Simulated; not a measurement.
# Formation energy of Zn_Ga in Ga₂O₃

Zn on a Ga site (Zn_Ga) in Ga₂O₃ (C2/m), in a supercell of 120 atoms, by r²SCAN. Formation energies are given with chemical potentials of the pure elements. For Ga that is the Ga-rich limit. Other conditions shift all charge states alike, by an amount that depends on the compounds of Zn too. The solid line is the lowest formation energy, dotted lines continue each charge state, and the slope is the charge.

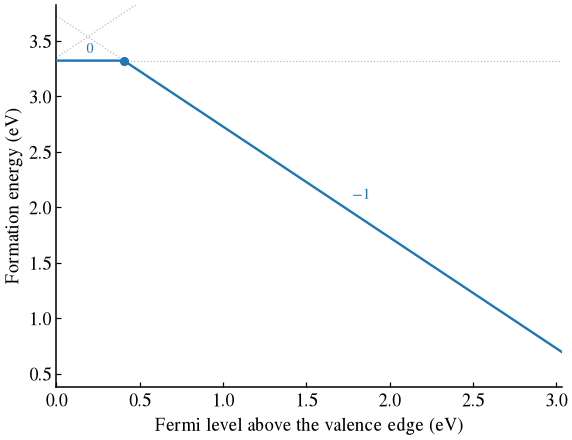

From the valence edge to the conduction edge the lowest charge state goes 0 → −1. The transition level is ε(0/−1) = 0.40 eV above the valence edge. ε(+1/0) lies less than 0.2 eV outside the gap, too little to rule it out inside.

Charge states from +1 to −1 were run. Charged states carry corrections for the periodic images and the potential's zero, of up to 0.17 eV. The gap is 3.04 eV in r²SCAN, as a rule still less than the measured one. The chemical potential of Zn is that of the pure element; where a compound with the host's elements holds it more firmly, the true limit is lower, which raises all these energies alike and leaves the levels alone.

Values given without a source come from calculations.

Wall times in the study that this comes from, which may hold more runs than are used here, on shared hosts:

| run | level | formula | atoms | charge | k-mesh | cutoff | hardware | runs | wall time |
| --- | --- | --- | --- | --- | --- | --- | --- | --- | --- |
| relaxation of atoms | r2SCAN | ZnGa47O72 | 120 | -1 | 1×1×1 | 500 eV | 1 × NVIDIA H100 80GB HBM3 with 6 threads of AMD EPYC 7R13 (Zen 3) | 1 | 16 s |
| relaxation of atoms | r2SCAN, spin-polarised | ZnGa47O72 | 120 | 0 | 1×1×1 | 500 eV | 1 × NVIDIA H100 80GB HBM3 with 6 threads of AMD EPYC 7R13 (Zen 3) | 1 | 37 s |
| relaxation of atoms | r2SCAN | ZnGa47O72 | 120 | +1 | 1×1×1 | 500 eV | 1 × NVIDIA H100 80GB HBM3 with 6 threads of AMD EPYC 7R13 (Zen 3) | 1 | 36 s |
| relaxation of atoms | r2SCAN, spin-polarised | ZnGa47O72 | 120 | +1 | 1×1×1 | 500 eV | 1 × NVIDIA H100 80GB HBM3 with 6 threads of AMD EPYC 7R13 (Zen 3) | 1 | 82 s |
| relaxation of atoms | r2SCAN | Ga2O3 | 20 | 0 | 1×3×2 | 500 eV | 6 threads of AMD EPYC 7R13 (Zen 3) | 1 | 7.2 s |
| SCF and bands | r2SCAN | Ga2O3 | 10 | 0 | 9×9×5 | 500 eV | 6 threads of AMD EPYC 7R13 (Zen 3) | 2 | 23 to 26 s each |
| SCF, from a saved state | r2SCAN | ZnGa47O72 | 120 | -1 | 2×2×2 | 500 eV | 1 × NVIDIA H100 80GB HBM3 with 6 threads of AMD EPYC 7R13 (Zen 3) | 1 | 19 s |
| SCF, from a saved state | r2SCAN, spin-polarised | ZnGa47O72 | 120 | 0 | 2×2×2 | 500 eV | 1 × NVIDIA H100 80GB HBM3 with 6 threads of AMD EPYC 7R13 (Zen 3) | 3 | 19 to 22 s each |
| SCF and fields at the nuclei, from a saved state | r2SCAN, spin-polarised | ZnGa47O72 | 120 | 0 | 2×2×2 | 500 eV | 1 × NVIDIA H100 80GB HBM3 with 6 threads of AMD EPYC 7R13 (Zen 3) | 1 | 49 s |
| SCF, from a saved state | r2SCAN | ZnGa47O72 | 120 | +1 | 2×2×2 | 500 eV | 1 × NVIDIA H100 80GB HBM3 with 6 threads of AMD EPYC 7R13 (Zen 3) | 1 | 22 s |
| SCF and fields at the nuclei, from a saved state | r2SCAN, spin-polarised | ZnGa47O72 | 120 | +1 | 2×2×2 | 500 eV | 1 × NVIDIA H100 80GB HBM3 with 6 threads of AMD EPYC 7R13 (Zen 3) | 1 | 49 s |
| SCF | r2SCAN | Ga2O3 | 20 | 0 | 2×6×4 | 500 eV | 6 threads of AMD EPYC 7R13 (Zen 3) | 1 | 7.8 s |
| place-levels (post-processing) | r2SCAN | ZnGa47O72 | 120 | 0 | – | – | 6 threads of AMD EPYC 7R13 (Zen 3) | 1 | 0.62 s |

Each time is that of one step. Some steps read the files of earlier runs, which need not all be listed here.
